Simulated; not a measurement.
## Charge state +1 of V_Cd in CdS (F-43m)

Aim: the structure, spin and electronic states of V_Cd in CdS (F-43m) with charge +1. The model is a cell of 54 host atoms with 1 Cd taken out.

Calculated with an electronic-structure code; plane-wave PAW DFT, r2SCAN; relaxation and single points of a defect supercell at fixed charge in a uniform background.

### 1. Set-up

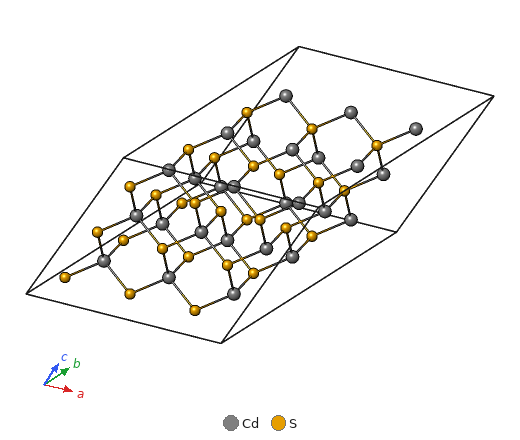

Start, viewed from a free direction; cadmium grey, sulfur orange.

The cell holds 53 atoms: 26 Cd and 27 S. Its edges and angles: a = 12.471 Å, b = 12.471 Å, c = 12.471 Å, α = 60.0°, β = 60.0°, γ = 60.0°. It derives from CdS (space group F-43m). Nearest the centre at fractional (0.667, 0.333, 0.667): S40 at 2.55 Å, S22 at 2.55 Å, S24 at 2.55 Å, S28 at 2.55 Å, Cd50 at 4.16 Å, Cd45 at 4.16 Å, Cd37 at 4.16 Å, Cd5 at 4.16 Å. The cell carries charge +1.

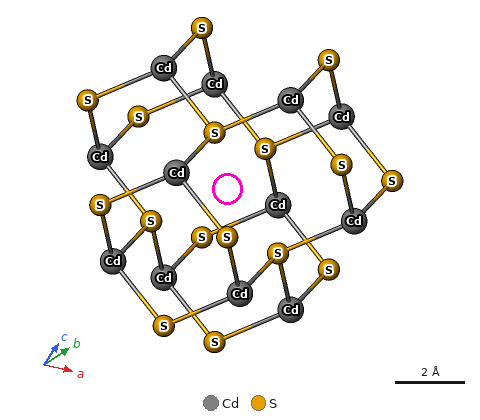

The atoms within 5 Å of the centre. A ring marks the centre wherever it is empty.

Coordinates:

```xyz
53
Lattice="0.0000 8.8180 8.8180 8.8180 0.0000 8.8180 8.8180 8.8180 0.0000" Properties=species:S:1:pos:R:3 pbc="T T T"
Cd    0.0000    0.0000    0.0000
S     4.4090    4.4090    4.4090
Cd    2.9393    2.9393    0.0000
S     7.3484    7.3484    4.4090
Cd    5.8787    5.8787    0.0000
S    10.2877   10.2877    4.4090
Cd    2.9393    0.0000    2.9393
S     7.3484    4.4090    7.3484
Cd    5.8787    2.9393    2.9393
S    10.2877    7.3484    7.3484
Cd    8.8180    5.8787    2.9393
S    13.2270   10.2877    7.3484
Cd    5.8787    0.0000    5.8787
S    10.2877    4.4090   10.2877
Cd    8.8180    2.9393    5.8787
S    13.2270    7.3484   10.2877
Cd   11.7574    5.8787    5.8787
S    16.1664   10.2877   10.2877
Cd    0.0000    2.9393    2.9393
S     4.4090    7.3484    7.3484
Cd    2.9393    5.8787    2.9393
S     7.3484   10.2877    7.3484
Cd    5.8787    8.8180    2.9393
S    10.2877   13.2270    7.3484
Cd    2.9393    2.9393    5.8787
S     7.3484    7.3484   10.2877
Cd    5.8787    5.8787    5.8787
S    10.2877   10.2877   10.2877
Cd    8.8180    8.8180    5.8787
S    13.2270   13.2270   10.2877
Cd    5.8787    2.9393    8.8180
S    10.2877    7.3484   13.2270
Cd    8.8180    5.8787    8.8180
S    13.2270   10.2877   13.2270
Cd   11.7574    8.8180    8.8180
S    16.1664   13.2270   13.2270
Cd    0.0000    5.8787    5.8787
S     4.4090   10.2877   10.2877
Cd    2.9393    8.8180    5.8787
S     7.3484   13.2270   10.2877
Cd    5.8787   11.7574    5.8787
S    10.2877   16.1664   10.2877
Cd    2.9393    5.8787    8.8180
S     7.3484   10.2877   13.2270
Cd    5.8787    8.8180    8.8180
S    10.2877   13.2270   13.2270
S    13.2270   16.1664   13.2270
Cd    5.8787    5.8787   11.7574
S    10.2877   10.2877   16.1664
Cd    8.8180    8.8180   11.7574
S    13.2270   13.2270   16.1664
Cd   11.7574   11.7574   11.7574
S    16.1664   16.1664   16.1664
```

Known beforehand: the electronic dielectric constant, 6.49, and the static one, 10.34, computed on the host (DFPT, PBEsol, on the r2SCAN cell), and a cell off the functional's own equilibrium shifts the ionic part.

The cell's shortest repeat is 12.5 Å.

The total moment is held at 3 μB.

### 2. Relaxing the atoms, r2SCAN

Random displacements of about 0.05 Å break the site symmetry at the start, so that the relaxation can reach a distorted minimum if there is one. Forces are taken at one point at (¼, ¼, ¼). The cell holds 1 electron fewer than the neutral one, with a uniform background that keeps it neutral on the whole. The moment is locked at 3 μB to get this spin state; other moments, where tried, are runs of their own.

File qp1_M3.relax/input.yaml:

```yaml
crystal:
  lattice:
    - [0.0, 2.93934313, 2.93934313]
    - [2.93934313, 0.0, 2.93934313]
    - [2.93934313, 2.93934313, 0.0]
  atoms:
    - { symbol: Cd, position: [0.0, 0.0, 0.0] }
    - { symbol: S, position: [0.75, 0.75, 0.75] }
  supercell: [3, 3, 3]
  defects: [{ vacancy: 46 }]
total_charge: 1
basis:
  ecutwfc: 500
  xc_grid: 2
hamiltonian:
  xc: r2scan
  pseudopotentials: { kind: paw, paw: { folder: soft_1 } }
kpoints:
  mp_grid: { grid: [1, 1, 1], shift: [0.25, 0.25, 0.25] }
magnetization:
  spin_polarized: true
  initial_magnetization: 3
  spin_locking: { lock_magnetization: hard }
scf:
  occupations: { method: fixed }
  max_iter: 100
output:
  forces: true
  charged_corrections: { epsilon: 6.49, static_epsilon: 10.34 }
relax:
  f_tol: 0.02
  max_steps: 80
  random_displacement: { amplitude: 0.05, seed: 565 }
checkpoint:
  write: "../qp1_M3.relax.run"
  compress: false
  write_wavefunctions: true
  write_every: 100000
```

Run with:

```
$ dft run input.yaml --threads 6 --pin off --max-ram 37683MiB --backend cuda --events-out ev --progress --plain --runs-dir out
```

Numbers of over 12 decimals in the logs are rounded to 6 here.

The program printed:

```text
[... repeated set-up lines and file paths are left out, and long positions are rounded to six places ...]
Warning: This run holds its total moment fixed (magnetization.spin_locking.lock_magnetization: hard) and mixes its density by anderson or broyden (scf.mixing.algorithm, typed or taken by auto). [...]
Engine: dft, x86_64-unknown-linux-gnu
Pseudopotentials: kind: paw
Pseudopotential: Cd, paw, valence charge 20, recommended cutoff 500 eV (meta_gga), soft_1/Cd.paw
Pseudopotential: S, paw, valence charge 6, recommended cutoff 500 eV (meta_gga), soft_1/S.paw
Functional definition: r2SCAN
  parameter k0 = 0.174
  parameter k1 = 0.065
  parameter a1 = 4.9479
  exchange = r2scan_x(k0 = k0, k1 = k1, a1 = a1)
  correlation = r2scan_c
device memory: the entry about to start is reckoned to put 9.6 GiB on a device that reports 71.3 GiB free
GPU FFT provider: cuFFT
GPU libraries: cuBLAS 13.8.2, cuFFT 12.4.0, cuSOLVER 12.3.4
Crystal: 53 atoms, lattice volume = 1371.338 Å³
Basis set: ecut = 500 eV, 34717 PW (Γ), exchange–correlation on 192×192×192 points (8 copies of the dense FFT grid, shifted against one another)
Bands: 411, of which v1, the nominal top of the filled ones, is band 341 counted from 1 (340 counted from 0)
Symmetry: 1 space group operations
k-points: 1
Non-local potential: Cd, projectors of the file, l = 0: 3, l = 1: 2, l = 2: 2, l = 3: 1
Non-local potential: S, projectors of the file, l = 0: 2, l = 1: 2, l = 2: 1
PAW form: soft (Blöchl's): semilocal exchange-correlation on the pseudo side does not see the compensation charge
PAW frozen core: Cd, regenerated for the run's functional (the file was generated under x = pbe(κ = 0.804, μ = 0.219515), c = pbe(β = 0.066725))
PAW frozen core: S, regenerated for the run's functional (the file was generated under x = pbe(κ = 0.804, μ = 0.219515), c = pbe(β = 0.066725))
PAW one-centre angular grid: Cd, 590 points (default); XC on 160 Gauss nodes
PAW one-centre angular grid: S, 302 points (default); XC on 160 Gauss nodes
Initial density: superposition of atomic densities (chi_scale 0.1, normalization cell, long waves kept (reshape's long-wave potential 0.16 eV rms))
Starting moments: Σ|m| = 3 μB on 53 of 53 sites
Initial wavefunctions: pseudopotential atomic-orbital guess
GPU buffer pool allocated for 884736 grid points (all kernels)
GPU transforms: local potential: pruned to the plane-wave sphere, on 90×90×90; band sums: pruned to the plane-wave sphere, on 96×96×96
Functional: x = r2scan, c = r2scan; τ floored in thin density (d = 2e-4 eV/Å³)
iter 1 solved again at ethr=2.30e-3 eV; its pass at ethr=3.10e-3 eV (dr2=1.57e1 eV) is discarded
SCF iter   1: F=—  HF=-239474.872347 eV  |F-HF|=—  |Δ(HF+E_count)|=         —  Δρ=2.03e-2 (↑1.64e-2 ↓2.03e-2)  dr2=1.57e1  dr2_τ=1.09e-1  dr2_m=3.47e-1  M=3.000 μB ∫|m|=3.143 μB  β_m=1.20  ethr=2.30e-3  ⟨swp⟩=1.0  Hψ=3284  notcnv=0  defer=120
preconditioner: auto → Resta (q_TF=auto, 2.428 Å⁻¹)  ε∞=4.2  [insulator: Δε(μ)=0.136 eV  Ē_g=12.266 eV  n_scr=330 (ndim 8)  ℏωp=21.8 eV  f_vac=0.086  ε∞_Penn≈4.2]
spin=Collinear: Resta preconditioning applied to the charge; magnetization (m = ρ↑ − ρ↓) channel mixes plain (no charge-response kernel on spin).
SCF iter   2: F=—  HF=-239473.972479 eV  |F-HF|=—  |Δ(HF+E_count)|=   9.00e-1  Δρ=1.17e-2 (↑1.16e-2 ↓1.17e-2)  dr2=7.20e0  dr2_τ=1.02e-1  dr2_m=1.31e-2  M=3.000 μB ∫|m|=3.390 μB  β_m=1.20  ethr=2.30e-3  ⟨swp⟩=2.5  Hψ=1139  notcnv=0  defer=136  κ⁻¹=1.0e0(r=1)
SCF iter   3: F=—  HF=-239473.812652 eV  |F-HF|=—  |Δ(HF+E_count)|=   1.60e-1  Δρ=7.22e-3 (↑5.16e-3 ↓7.22e-3)  dr2=2.14e0  dr2_τ=2.33e-2  dr2_m=1.38e-1  M=3.000 μB ∫|m|=3.584 μB  β_m=1.20  ethr=1.06e-3  ⟨swp⟩=3.0  Hψ=1367  notcnv=0  defer=137  κ⁻¹=1.2e-1(r=2)
SCF iter   4: F=—  HF=-239474.096142 eV  |F-HF|=—  |Δ(HF+E_count)|=   2.83e-1  Δρ=5.73e-3 (↑4.15e-3 ↓5.73e-3)  dr2=1.88e0  dr2_τ=1.00e-2  dr2_m=4.50e-2  M=3.000 μB ∫|m|=3.498 μB  β_m=1.20  ethr=3.14e-4  ⟨swp⟩=2.0  Hψ=1249  notcnv=0  defer=137  κ⁻¹=1.1e-2(r=3)
SCF iter   5: F=—  HF=-239474.052809 eV  |F-HF|=—  |Δ(HF+E_count)|=   4.33e-2  Δρ=5.19e-3 (↑2.81e-3 ↓5.19e-3)  dr2=1.20e0  dr2_τ=1.02e-2  dr2_m=7.45e-2  M=3.000 μB ∫|m|=3.473 μB  β_m=1.20  ethr=2.75e-4  ⟨swp⟩=3.0  Hψ=1241  notcnv=0  defer=136  κ⁻¹=5.9e-3(r=4)
SCF iter   6: F=—  HF=-239474.105682 eV  |F-HF|=—  |Δ(HF+E_count)|=   5.29e-2  Δρ=3.35e-3 (↑1.99e-3 ↓3.35e-3)  dr2=6.24e-1  dr2_τ=2.52e-3  dr2_m=1.81e-2  M=3.000 μB ∫|m|=3.400 μB  β_m=1.20  ethr=1.76e-4  ⟨swp⟩=2.0  Hψ=1233  notcnv=0  defer=136  κ⁻¹=5.7e-3(r=5)
SCF iter   7: F=—  HF=-239474.112163 eV  |F-HF|=—  |Δ(HF+E_count)|=   6.48e-3  Δρ=2.66e-3 (↑1.90e-3 ↓2.66e-3)  dr2=4.17e-1  dr2_τ=1.47e-3  dr2_m=7.69e-3  M=3.000 μB ∫|m|=3.399 μB  β_m=1.20  ethr=9.17e-5  ⟨swp⟩=2.0  Hψ=909  notcnv=0  defer=131  κ⁻¹=2.8e-3(r=6)
SCF iter   8: F=—  HF=-239474.137062 eV  |F-HF|=—  |Δ(HF+E_count)|=   2.49e-2  Δρ=2.84e-3 (↑1.52e-3 ↓2.84e-3)  dr2=4.40e-1  dr2_τ=2.16e-3  dr2_m=1.78e-2  M=3.000 μB ∫|m|=3.424 μB  β_m=1.20  ethr=6.12e-5  ⟨swp⟩=3.0  Hψ=1125  notcnv=0  defer=137  κ⁻¹=1.7e-3(r=7)
SCF iter   9: F=—  HF=-239474.156425 eV  |F-HF|=—  |Δ(HF+E_count)|=   1.94e-2  Δρ=3.60e-3 (↑8.20e-4 ↓3.60e-3)  dr2=6.24e-1  dr2_τ=3.91e-3  dr2_m=4.17e-2  M=3.000 μB ∫|m|=3.408 μB  β_m=1.20  ethr=6.12e-5  ⟨swp⟩=2.0  Hψ=1146  notcnv=0  defer=137  κ⁻¹=6.8e-4(r=8)
SCF iter  10: F=—  HF=-239474.160503 eV  |F-HF|=—  |Δ(HF+E_count)|=   4.08e-3  Δρ=2.13e-3 (↑5.29e-4 ↓2.13e-3)  dr2=2.17e-1  dr2_τ=1.36e-3  dr2_m=1.50e-2  M=3.000 μB ∫|m|=3.402 μB  β_m=1.20  ethr=6.12e-5  ⟨swp⟩=2.0  Hψ=1123  notcnv=0  defer=137  κ⁻¹=3.1e-4(r=8)
SCF iter  11: F=—  HF=-239474.151309 eV  |F-HF|=—  |Δ(HF+E_count)|=   9.19e-3  Δρ=2.80e-3 (↑4.42e-4 ↓2.80e-3)  dr2=3.50e-1  dr2_τ=2.09e-3  dr2_m=2.51e-2  M=3.000 μB ∫|m|=3.427 μB  β_m=1.20  ethr=3.19e-5  ⟨swp⟩=2.0  Hψ=1234  notcnv=0  defer=137  κ⁻¹=6.7e-4(r=8)
SCF iter  12: F=—  HF=-239474.157543 eV  |F-HF|=—  |Δ(HF+E_count)|=   6.23e-3  Δρ=1.81e-3 (↑4.09e-4 ↓1.81e-3)  dr2=1.44e-1  dr2_τ=8.88e-4  dr2_m=9.92e-3  M=3.000 μB ∫|m|=3.411 μB  β_m=1.20  ethr=3.19e-5  ⟨swp⟩=2.0  Hψ=1115  notcnv=0  defer=136  κ⁻¹=4.3e-4(r=8)
SCF iter  13: F=—  HF=-239474.167773 eV  |F-HF|=—  |Δ(HF+E_count)|=   1.02e-2  Δρ=2.53e-3 (↑3.92e-4 ↓2.53e-3)  dr2=2.88e-1  dr2_τ=1.66e-3  dr2_m=1.98e-2  M=3.000 μB ∫|m|=3.424 μB  β_m=1.20  ethr=2.11e-5  ⟨swp⟩=1.0  Hψ=694  notcnv=0  defer=129  κ⁻¹=8.7e-5(r=8)
SCF iter  14: F=—  HF=-239474.172951 eV  |F-HF|=—  |Δ(HF+E_count)|=   5.18e-3  Δρ=1.82e-3 (↑3.89e-4 ↓1.82e-3)  dr2=1.47e-1  dr2_τ=8.10e-4  dr2_m=9.87e-3  M=3.000 μB ∫|m|=3.409 μB  β_m=1.20  ethr=2.11e-5  ⟨swp⟩=2.0  Hψ=1138  notcnv=0  defer=137  κ⁻¹=8.1e-5(r=8)
[...]
relax step   7: F+E_penalty+E_count = -239474.63392946 eV  Δ(F+E_penalty+E_count) = -8.484e-3 eV  max|allowed force component| = 1.968e-2 eV/Å  Δτ_max = 0.0426 Å  (13 SCF iters, dr2 threshold 2.24e-6 eV, accepted)
iter 1 solved again at ethr=7.73e-11 eV; its pass at ethr=3.10e-3 eV (dr2=5.27e-7 eV) is discarded
SCF iter   1: F=—  HF=-239474.633929 eV  |F-HF|=—  |Δ(HF+E_count)|=         —  Δρ=3.25e-6 (↑2.17e-6 ↓3.25e-6)  dr2=5.24e-7  dr2_τ=3.90e-9  dr2_m=1.83e-8  M=3.000 μB ∫|m|=3.390 μB  β_m=1.20  ethr=7.73e-11  ⟨swp⟩=1.0  Hψ=2152  notcnv=0  defer=128
SCF iter   2: F=—  HF=-239474.633930 eV  |F-HF|=—  |Δ(HF+E_count)|=   4.73e-8  Δρ=2.18e-6 (↑1.76e-6 ↓2.18e-6)  dr2=3.64e-7  dr2_τ=1.29e-9  dr2_m=2.25e-9  M=3.000 μB ∫|m|=3.390 μB  β_m=1.20  ethr=7.69e-11  ⟨swp⟩=2.0  Hψ=1144  notcnv=0  defer=128  κ⁻¹=1.0e0(r=1)
SCF iter   3: F=—  HF=-239474.633930 eV  |F-HF|=—  |Δ(HF+E_count)|=   3.45e-8  Δρ=2.83e-6 (↑9.92e-7 ↓2.83e-6)  dr2=3.13e-7  dr2_τ=4.37e-9  dr2_m=3.33e-8  M=3.000 μB ∫|m|=3.390 μB  β_m=1.20  ethr=5.34e-11  ⟨swp⟩=2.5  Hψ=1145  notcnv=0  defer=128  κ⁻¹=1.6e-2(r=2)
SCF iter   4: F=—  HF=-239474.633930 eV  |F-HF|=—  |Δ(HF+E_count)|=   9.05e-9  Δρ=1.48e-6 (↑7.97e-7 ↓1.48e-6)  dr2=1.21e-7  dr2_τ=7.86e-10  dr2_m=4.96e-9  M=3.000 μB ∫|m|=3.390 μB  β_m=1.20  ethr=4.60e-11  ⟨swp⟩=2.0  Hψ=1144  notcnv=0  defer=128  κ⁻¹=1.6e-3(r=3)
SCF iter   5: F=-239474.633930 eV  HF=-239474.633930 eV  |F-HF|=6.11e-9  |Δ(HF+E_count)|=   1.22e-8  Δρ=3.99e-7 (↑3.50e-7 ↓3.99e-7)  dr2=1.16e-8  dr2_τ=3.98e-10  dr2_m=3.83e-10  M=3.000 μB ∫|m|=3.390 μB  ethr=1.47e-11  ⟨swp⟩=3.5  Hψ=1985  notcnv=0
SCF 8 converged in 5 iterations: F = -239474.633930 eV  dr2 = 1.16e-8
relax step   8: F+E_penalty+E_count = -239474.63392961 eV  Δ(F+E_penalty+E_count) = -1.458e-7 eV  max|allowed force component| = 1.974e-2 eV/Å  Δτ_max = 0.0000 Å  (5 SCF iters, accepted)
NSCF: frozen V_eff on 1 k-points
the band table was solved once a step of the walk had ended and its energy, with any forces and stress, was formed, with the checks that follow a solve (4448 applications of the Hamiltonian). They found nothing against the state; [...]
iter 1 solved again at ethr=1.73e-12 eV; its pass at ethr=3.10e-3 eV (dr2=1.18e-8 eV) is discarded
SCF iter   1: F=—  HF=-239474.633930 eV  |F-HF|=—  |Δ(HF+E_count)|=         —  Δρ=3.99e-7 (↑3.50e-7 ↓3.99e-7)  dr2=1.17e-8  dr2_τ=3.98e-10  dr2_m=3.81e-10  M=3.000 μB ∫|m|=3.390 μB  β_m=1.20  ethr=1.73e-12  ⟨swp⟩=2.0  Hψ=2963  notcnv=0
SCF iter   2: F=-239474.633930 eV  HF=-239474.633930 eV  |F-HF|=4.07e-10  |Δ(HF+E_count)|=   7.04e-9  Δρ=3.05e-7 (↑2.58e-7 ↓3.05e-7)  dr2=9.25e-9  dr2_τ=2.29e-11  dr2_m=8.36e-11  M=3.000 μB ∫|m|=3.390 μB  ethr=1.71e-12  ⟨swp⟩=3.0  Hψ=1656  notcnv=0
SCF 9 converged in 2 iterations: F = -239474.633930 eV  dr2 = 9.25e-9
NSCF: frozen V_eff on 1 k-points
the band table was solved once a step of the walk had ended and its energy, with any forces and stress, was formed, with the checks that follow a solve (3269 applications of the Hamiltonian). They found nothing against the state; [...]
SCF converged after 2 iterations
Stability not checked: this state was not tested for a lower state beside it, because the mixer in use, unlike msr1, does not test its closes by its own steps (another_mixer; see scf.mixing.algorithm and scf.lower_state_search)
Magnetization: 3.0000 μB (342.0000 up, 339.0000 down)
Absolute magnetization: 3.3927 μB (∫|ρ↑−ρ↓|, with the PAW one-centre terms)
Spin contamination: 0.0162 ħ² per cell (⟨S²⟩ above its minimum at these occupations)
Per-site moments (μB) at R_I (Å): [(0.0020722, 1.047146), (0.092991, 1.047327), (0.00158017, 1.046047), [... 50 left out ...]
Free energy (F): -239474.633930 eV
Harris-Foulkes:  -239474.633930 eV  (|F-HF|=4.07e-10)
Internal energy: -239474.633930 eV  (E = F + TS)
E sigma→0 (E₀):  -239474.633930 eV
Fermi energy:    5.907154 (↑ 5.907154, ↓ 5.841281) eV
--- Per-component energies (eV) ---
  E_band       = -14274.205674
  E_kinetic    = 14276.919208
  E_local      = -109022.369564  (includes V_loc(G=0)·N_el)
  E_nonlocal   = 4083.069151
  E_hartree    = 49617.156314
  E_xc         = -6112.468782
  E_vxc        = -8011.908459  (∫ρ·V_xc dr)
  E_paw        = -123826.156294  (= ΣΔE_a)
  E_vpaw       = -15334.154256  (= ΣTr[D̂ρ^β])
  E_aug_tail   = 0.000361  (compensation charges beyond the density's cutoff)
  E_vtau       = 499.929319  (kinetic-family band-sum trace: ∫τ·v_τ [+ j·A + Jᵃ·Aᵃ] dr)
  E_ewald      = -68473.136738
  E_core_change = -17.647585  (= ΣΔE_core)
  E_smearing   = -0.000000  (= −TS)
  E_closure    = 0.000000  (closes the sum)
  E_deformation_potential = 12.189919  (in the stress; not in F)
  Σ components = -239474.633930   (vs F -239474.633930, Δ=0.00e0)
--- Forces (eV/Å), atoms counted from 1 ---
  atom   1  Cd     0.00161123     0.00312791    -0.00555439
  atom   2  S     -0.00903672    -0.00451170     0.00440231
  [... 2 atoms left out ...]
  atom   5  Cd     0.00302697     0.01378133     0.00695779
  [... 16 atoms left out ...]
  atom  22  S      0.00374535    -0.00209653    -0.01235887
  [... 1 atom left out ...]
  atom  24  S     -0.00263590    -0.00223703     0.00082420
  atom  25  Cd     0.01045457    -0.00399365    -0.00260388
  [... 2 atoms left out ...]
  atom  28  S     -0.00081255    -0.01068826    -0.00735394
  [... 8 atoms left out ...]
  atom  37  Cd     0.00623282     0.01018342    -0.00542599
  [... 2 atoms left out ...]
  atom  40  S     -0.00844944    -0.00905626    -0.00235909
  [... 2 atoms left out ...]
  atom  43  Cd     0.00005514     0.00638459    -0.00522607
  [... 6 atoms left out ...]
  atom  50  Cd     0.00711373     0.00538546     0.00402205
  [... 1 atom left out ...]
  atom  52  Cd    -0.00890533    -0.00148307    -0.00442326
  [... 1 atom left out ...]
  max |Σ_I F_I| component: 2.18e-3 eV/Å
--- Charged-cell corrections in eV (Makov–Payne, q = +1.000 e, ε = 10.340) ---
  F (periodic)     = -239474.633930  (uncorrected; the corrections below are reported, never added to it)
  E_corr1          = +0.181020  (monopole, q²α_M/2εL)
  F Makov-Payne    = -239474.452910  (F + E_corr1; no measured alignment; for a localised charge, not one spread in a band: unchecked)
  no potential alignment in this run, which stands beside a crystal: run the host's input off dft write-host-input, and read the two finished runs by dft place-levels (neither reads a slab, a wire or a sheet, whose cell leaves a vacuum)
--- Band table (eV) ---
  k-point 0 ↑: bands = ["-98.1496", "-98.1486", "-98.1476", "-98.1066", [... 403 left out ...] "13.7014", "13.7209", "13.7219", "13.7995"]
  k-point 0 ↓: bands = ["-98.1340", "-98.1330", "-98.1320", "-98.0975", [... 403 left out ...] "13.7433", "13.7455", "13.7472", "13.8246"]
--- Relaxed structure (8 steps of the walk, 8 accepted, 0 SCFs on fresh bases) ---
  F+E_penalty+E_count = -239474.63392961 eV   max|allowed force component| = 1.974e-2 eV/Å
  atoms:
    - { symbol: Cd, position: [-0.000301, 0.001121, -0.000838] }
    - { symbol: S, position: [0.250037, 0.250456, 0.250164] }
    [... 2 atoms left out ...]
    - { symbol: Cd, position: [-0.002025, 0.003164, 0.666718] }
    [... 16 atoms left out ...]
    - { symbol: S, position: [0.575775, 0.242404, 0.575397] }
    [... 1 atom left out ...]
    - { symbol: S, position: [0.583410, 0.250428, 0.915300] }
    - { symbol: Cd, position: [0.336487, 0.333632, -0.002069] }
    [... 2 atoms left out ...]
    - { symbol: S, position: [0.583268, 0.583511, 0.583209] }
    [... 8 atoms left out ...]
    - { symbol: Cd, position: [0.667145, 0.003442, -0.002523] }
    [... 2 atoms left out ...]
    - { symbol: S, position: [0.916115, 0.250173, 0.583457] }
    [... 2 atoms left out ...]
    - { symbol: Cd, position: [0.666129, 0.333573, -0.004641] }
    [... 6 atoms left out ...]
    - { symbol: Cd, position: [0.666805, 0.665189, 0.336086] }
    [... 1 atom left out ...]
    - { symbol: Cd, position: [0.666058, 0.663905, 0.666015] }
    [... 1 atom left out ...]
```

It took 31 s on 1 × NVIDIA H100 80GB HBM3 with 6 threads of AMD EPYC 7R13 (Zen 3), shared host; peak memory 3.3 GiB.

(Part 1 of 2 ends here.)

[Logs are printed without paths, hosts, clocks, repeated set-up lines and the standing remarks that a program may print on its own settings, such as how far it seeks lower states.]

[Hosts, paths, dates, database ids (printed as entryN), source tags and the programs' standing remarks are cut or masked in the printed files.]

[A defect's name tells the site on which it was built; relaxed atoms can leave that site.]

[For some hosts the program warned that the k-mesh of the response run may be too coarse for force constants and the static dielectric constant; such warnings are not shown here.]
